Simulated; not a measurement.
# Field-gradient calculation, with input and output: Sr$_{2}$LiTi$_{6}$N$_{2}$O$_{11}$ (part 1 of 2)

The run: field-gradient calculation of Sr$_{2}$LiTi$_{6}$N$_{2}$O$_{11}$ (22 atoms in the cell). Method and program: DFT, r2SCAN, plane-wave PAW, default files, scalar-relativistic, no spin polarisation.

The structure derives from a Materials Project entry. It belongs to a series of runs on one base structure; here: functional r2SCAN. Figures and captions count atoms from 1; the log counts them from 0 in places.

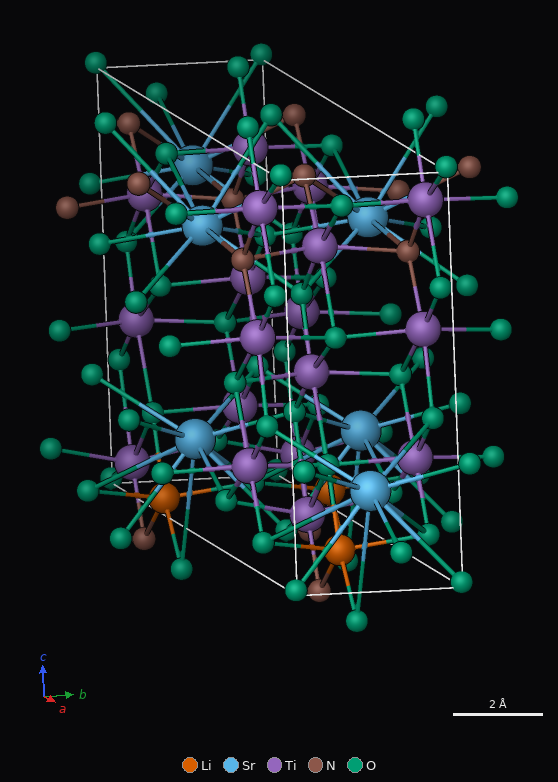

*The structure (ball-and-stick view of the cell 2 times as large as that of the calculation, set on its symmetry axes, seen slightly off an axis; bonded neighbours outside the cell are drawn too). An atom can appear more than once, as a periodic image.*

## Input file
```yaml
crystal:
  lattice:
    - [7.5514414002, -1.9435565249, 0.0]
    - [7.5514414002, 1.9435565249, 0.0]
    - [-1.2510109929, 0.0, 9.3046675612]
  atoms:
    - { symbol: Li, position: [0.715113, 0.715113, 0.958305] }
    - { symbol: Sr, position: [0.5325715, 0.5325715, 0.766577] }
    - { symbol: Sr, position: [0.448798, 0.448798, 0.230457] }
    - { symbol: Ti, position: [0.1275625, 0.1275625, 0.101567] }
    - { symbol: Ti, position: [0.1660085, 0.1660085, 0.423511] }
    - { symbol: Ti, position: [0.237099, 0.237099, 0.751528] }
    - { symbol: Ti, position: [0.7633615, 0.7633615, 0.239181] }
    - { symbol: Ti, position: [0.834691, 0.834691, 0.561779] }
    - { symbol: Ti, position: [0.8853445, 0.8853445, 0.918692] }
    - { symbol: "N", position: [0.234202, 0.234202, 0.25459] }
    - { symbol: "N", position: [0.8348695, 0.8348695, 0.08877] }
    - { symbol: O, position: [0.062644, 0.062644, 0.295563] }
    - { symbol: O, position: [0.1310445, 0.1310445, 0.628238] }
    - { symbol: O, position: [0.1777905, 0.1777905, 0.920754] }
    - { symbol: O, position: [0.633911, 0.633911, 0.107323] }
    - { symbol: O, position: [0.695323, 0.695323, 0.442135] }
    - { symbol: O, position: [0.7627365, 0.7627365, 0.766332] }
    - { symbol: O, position: [0.301658, 0.301658, 0.568984] }
    - { symbol: O, position: [0.3742165, 0.3742165, 0.872492] }
    - { symbol: O, position: [0.8732445, 0.8732445, 0.38407] }
    - { symbol: O, position: [0.936197, 0.936197, 0.684998] }
    - { symbol: O, position: [0.0055475, 0.0055475, 0.988852] }
kpoints:
  mp_grid: { grid: [9, 9, 4] }
scf:
  occupations: { method: fermi_dirac, width: 0.05 }
hamiltonian:
  xc: r2scan
  pseudopotentials: { kind: paw }
output:
  forces: true
  stress: true
  populations: true
  efg:
    quadrupole_moments_barn: { Li: -0.0401, Sr: 0.305, Ti: 0.247, "N": 0.02044, O: -0.02558 }
    contact_densities: true
```

Machine: 2 threads of Intel Xeon @ 2.50GHz (Skylake/Cascade Lake), 189 GiB of memory available, shared host.

Run as:
```bash
dft run input.yaml --threads 2 --pin off --max-ram 5120MiB --backend cpu --events-out ev --progress --plain --runs-dir out
```

## Log
```
basis.fft_grid_basis auto: the FFT boxes are laid along the combinations [[1, -1, 0], [0, 1, 0], [0, 0, 1]] of the cell's own vectors, 3.887, 7.798 and 9.388 Å long. The dense box has 30×60×72 points. Along the cell's own vectors, as sized, it would have 60×60×72, 2.00 times as many. Of the 2 symmetry operations that the crystal satisfies within crystal.symmetry.tolerance (time reversal apart; of a slab, those that keep its plane) the dense box along the cell's own vectors carries 2, and the one as laid loses 1 of those. basis.fft_grid_basis: typed keeps the cell's own vectors: state it where this run's energies or levels are differenced outside the engine with another run's, or held beside a run that keeps those vectors.
Sr: output.efg is read without spin–orbit coupling, which moves field gradients at and beside such atoms by some per cent and up to a factor of two; PAW files take it under magnetization.noncollinear and magnetization.spin_orbit
Engine: dft, x86_64-unknown-linux-gnu
Pseudopotentials: kind: paw
Pseudopotential: Li, paw, valence charge 3, recommended cutoff 500 eV (meta_gga), Li.paw
Pseudopotential: Sr, paw, valence charge 10, recommended cutoff 500 eV (meta_gga), Sr.paw
Pseudopotential: Ti, paw, valence charge 12, recommended cutoff 500 eV (meta_gga), Ti.paw
Pseudopotential: N, paw, valence charge 5, recommended cutoff 500 eV (meta_gga), N.paw
Pseudopotential: O, paw, valence charge 6, recommended cutoff 500 eV (meta_gga), O.paw
Functional definition: r2SCAN
  parameter k0 = 0.174
  parameter k1 = 0.065
  parameter a1 = 4.9479
  exchange = r2scan_x(k0 = k0, k1 = k1, a1 = a1)
  correlation = r2scan_c
Crystal: 22 atoms, lattice volume = 273.123 Å³
Basis set: ecut = 500 eV, 6939 PW (Γ), FFT grids on a1−a2, a2, a3, exchange–correlation on 120×240×288 points (64 copies of the dense FFT grid, shifted against one another)
Bands: 108, of which v1, the nominal top of the filled ones, is band 86 counted from 1 (85 counted from 0)
Symmetry: 2 space group operations
Space group: Cm (ITA 8), of the structure as read, at distance tolerance 6.5e-5 Å
k-points: 95 of 324 (time reversal used)
Non-local potential: Li, projectors of the file, l = 0: 3, l = 1: 2, l = 2: 1
Non-local potential: Sr, projectors of the file, l = 0: 3, l = 1: 2, l = 2: 2
Non-local potential: Ti, projectors of the file, l = 0: 3, l = 1: 2, l = 2: 3, l = 3: 1
Non-local potential: N, projectors of the file, l = 0: 2, l = 1: 2, l = 2: 1
Non-local potential: O, projectors of the file, l = 0: 2, l = 1: 2, l = 2: 1
PAW form: soft (Blöchl's): semilocal exchange-correlation on the pseudo side does not see the compensation charge
PAW frozen core: Sr, regenerated for the run's functional (the file was generated under x = pbe(κ = 0.804, μ = 0.2195149727645171), c = pbe(β = 0.06672455060314922))
PAW frozen core: Ti, regenerated for the run's functional (the file was generated under x = pbe(κ = 0.804, μ = 0.2195149727645171), c = pbe(β = 0.06672455060314922))
PAW frozen core: N, regenerated for the run's functional (the file was generated under x = pbe(κ = 0.804, μ = 0.2195149727645171), c = pbe(β = 0.06672455060314922))
PAW frozen core: O, regenerated for the run's functional (the file was generated under x = pbe(κ = 0.804, μ = 0.2195149727645171), c = pbe(β = 0.06672455060314922))
PAW one-centre angular grid: Li, 302 points (default); XC on 327 of its mesh's 2665 points in the sphere
PAW one-centre angular grid: Sr, 302 points (default); XC on 160 Gauss nodes
PAW one-centre angular grid: Ti, 590 points (default); XC on 160 Gauss nodes
PAW one-centre angular grid: N, 302 points (default); XC on 160 Gauss nodes
PAW one-centre angular grid: O, 302 points (default); XC on 160 Gauss nodes
Initial density: superposition of atomic densities (neutral atoms: chi_scale 0, normalization atom), corrected by the library's trained network
Initial wavefunctions: pseudopotential atomic-orbital guess
Functional: x = r2scan, c = r2scan; τ floored in thin density (d = 2e-4 eV/Å³)
SCF iter   1: F=—  HF=-29402.203193 eV  |F-HF|=—  |Δ(HF+E_count)|=         —  Δρ=2.05e-2  dr2=1.56e0  dr2_τ=1.16e0  ethr=1.77e-3  ⟨swp⟩=7.6  Hψ=46503  notcnv=0  defer=45
preconditioner: auto → LDOS  [metal: Δε(μ)=0.075 eV  Ē_g=11.767 eV  σ=0.050 eV  W_gap=0.34  n_scr=72 (ndim 8)  ℏωp=24.3 eV  f_vac=0.064  D(μ)=3.33/eV (n_scr^D=10)  β→1.0]
SCF iter   2: F=—  HF=-29403.755307 eV  |F-HF|=—  |Δ(HF+E_count)|=    1.55e0  Δρ=4.85e-2  dr2=8.24e0  dr2_τ=5.24e-1  ethr=9.13e-4  ⟨swp⟩=3.0  Hψ=22838  notcnv=0  defer=647  recentre
SCF iter   3: F=—  HF=-29402.596698 eV  |F-HF|=—  |Δ(HF+E_count)|=    1.16e0  Δρ=8.93e-3  dr2=3.40e-1  dr2_τ=8.45e-3  ethr=9.13e-4  ⟨swp⟩=3.6  Hψ=21939  notcnv=0  defer=559
SCF iter   4: F=—  HF=-29402.551296 eV  |F-HF|=—  |Δ(HF+E_count)|=   4.54e-2  Δρ=2.53e-3  dr2=2.46e-2  dr2_τ=1.96e-3  ethr=1.99e-4  ⟨swp⟩=2.6  Hψ=15412  notcnv=0  defer=448
SCF iter   5: F=—  HF=-29402.549017 eV  |F-HF|=—  |Δ(HF+E_count)|=   2.28e-3  Δρ=1.26e-3  dr2=6.28e-3  dr2_τ=5.11e-4  ethr=1.44e-5  ⟨swp⟩=2.0  Hψ=14172  notcnv=0  defer=448
SCF iter   6: F=—  HF=-29402.548327 eV  |F-HF|=—  |Δ(HF+E_count)|=   6.90e-4  Δρ=5.21e-4  dr2=8.99e-4  dr2_τ=6.87e-5  ethr=3.67e-6  ⟨swp⟩=2.0  Hψ=13634  notcnv=0  defer=448
SCF iter   7: F=—  HF=-29402.548253 eV  |F-HF|=—  |Δ(HF+E_count)|=   7.45e-5  Δρ=2.46e-4  dr2=1.69e-4  dr2_τ=9.69e-6  ethr=5.26e-7  ⟨swp⟩=2.0  Hψ=13350  notcnv=0  defer=448
SCF iter   8: F=—  HF=-29402.548247 eV  |F-HF|=—  |Δ(HF+E_count)|=   6.25e-6  Δρ=1.03e-4  dr2=2.40e-5  dr2_τ=2.40e-6  ethr=9.88e-8  ⟨swp⟩=2.0  Hψ=13277  notcnv=0  defer=448
SCF iter   9: F=—  HF=-29402.548242 eV  |F-HF|=—  |Δ(HF+E_count)|=   4.98e-6  Δρ=3.88e-5  dr2=3.79e-6  dr2_τ=5.29e-7  ethr=1.40e-8  ⟨swp⟩=2.0  Hψ=14920  notcnv=0  defer=448
SCF iter  10: F=—  HF=-29402.548242 eV  |F-HF|=—  |Δ(HF+E_count)|=   1.16e-7  Δρ=1.40e-5  dr2=3.19e-7  dr2_τ=4.19e-8  ethr=2.22e-9  ⟨swp⟩=2.0  Hψ=14559  notcnv=0  defer=448
SCF iter  11: F=-29402.548242 eV  HF=-29402.548242 eV  |F-HF|=5.05e-8  |Δ(HF+E_count)|=   9.06e-8  Δρ=5.82e-6  dr2=8.61e-8  dr2_τ=7.70e-9  ethr=5.85e-11  ⟨swp⟩=12.0  Hψ=44015  notcnv=0
SCF 1 converged in 11 iterations: F = -29402.548242 eV  dr2 = 8.61e-8
  greatest PAW one-centre occupation: 1.001 electrons in one spin orbital (limit 2), on the Ti atom at site 6 (counted from 0), in its partial waves of l = 1
```

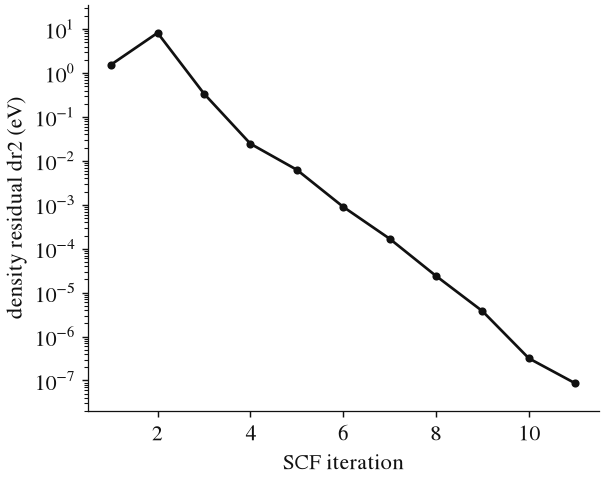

*Convergence of the self-consistent field: density residual dr2 against the SCF iteration.*

The residual comes down, with one marked jump up, by a factor of about 5, at step 2.

```
SCF converged after 11 iterations
Free energy (F): -29402.548242 eV
Harris-Foulkes:  -29402.548242 eV  (|F-HF|=5.05e-8)
Internal energy: -29402.516667 eV  (E = F + TS)
E sigma→0 (E₀):  -29402.532454 eV
Entropy (-TS):   -0.031574 eV (-1.435 meV/atom)
Fermi energy:    10.582967 eV
--- Per-component energies (eV) ---
  E_band       = -1625.695378
  E_kinetic    = 4352.387602
  E_local      = -13608.917304  (includes V_loc(G=0)·N_el)
  E_nonlocal   = 997.784544
  E_hartree    = 5296.362121
  E_xc         = -1834.243667
  E_vxc        = -2517.856037  (∫ρ·V_xc dr)
  E_paw        = -13797.173793  (= ΣΔE_a)
  E_vpaw       = -1603.008078  (= ΣTr[D̂ρ^β])
  E_aug_tail   = 0.011540  (compensation charges beyond the density's cutoff)
  E_vtau       = 161.181363  (kinetic-family band-sum trace: ∫τ·v_τ [+ j·A + Jᵃ·Aᵃ] dr)
  E_ewald      = -10806.504414
  E_core_change = -2.223295  (= ΣΔE_core)
  E_smearing   = -0.031574  (= −TS)
  E_closure    = -0.000000  (closes the sum)
  Σ components = -29402.548242   (vs F -29402.548242, Δ=0.00e0)
--- Forces (eV/Å), atoms counted from 1 ---
  atom   1  Li    -0.05076611     0.00000000     0.01275714
  atom   2  Sr    -0.00749391     0.00000000    -0.01573934
  atom   3  Sr     0.02239212     0.00000000     0.01359751
  atom   4  Ti    -0.04250623     0.00000000    -0.05459880
  atom   5  Ti    -0.11573169     0.00000000    -0.11211110
  atom   6  Ti    -0.08105238     0.00000000     0.01162430
  atom   7  Ti     0.19729609     0.00000000    -0.02540615
  atom   8  Ti     0.28272508     0.00000000     0.02005702
  atom   9  Ti     0.06114758     0.00000000     0.21889051
  atom  10  N     -0.18634739     0.00000000    -0.02369579
  atom  11  N     -0.07150322     0.00000000    -0.13548240
  atom  12  O      0.35198484     0.00000000     0.12315612
  atom  13  O      0.36783467     0.00000000     0.09226838
  atom  14  O      0.07912164     0.00000000    -0.05791917
  atom  15  O      0.15502253     0.00000000     0.03683474
  atom  16  O      0.14619345     0.00000000    -0.08944781
  atom  17  O      0.01261364     0.00000000     0.01931856
  atom  18  O     -0.14512292     0.00000000     0.04278524
  atom  19  O     -0.08685968     0.00000000    -0.05658464
  atom  20  O     -0.36393456     0.00000000     0.15166458
  atom  21  O     -0.36864749     0.00000000    -0.11611078
  atom  22  O     -0.15629766     0.00000000    -0.05592717
  max |Σ_I F_I| component: 6.90e-5 eV/Å
--- Stress (GPa, compression-positive) ---
       -4.770753       0.000000      -0.065672
        0.000000      -4.557137       0.000000
       -0.065669       0.000000      -4.886105
  P = ⅓ Tr σ = -4.7380 GPa (-47.380 kbar)
```

Time and hardware: the run behind this (22 atoms in its input) needed 12 min of wall time on 2 threads of Intel Xeon at 2.5 GHz (Skylake/Cascade Lake). The machine was shared with other jobs. The program was a development build.
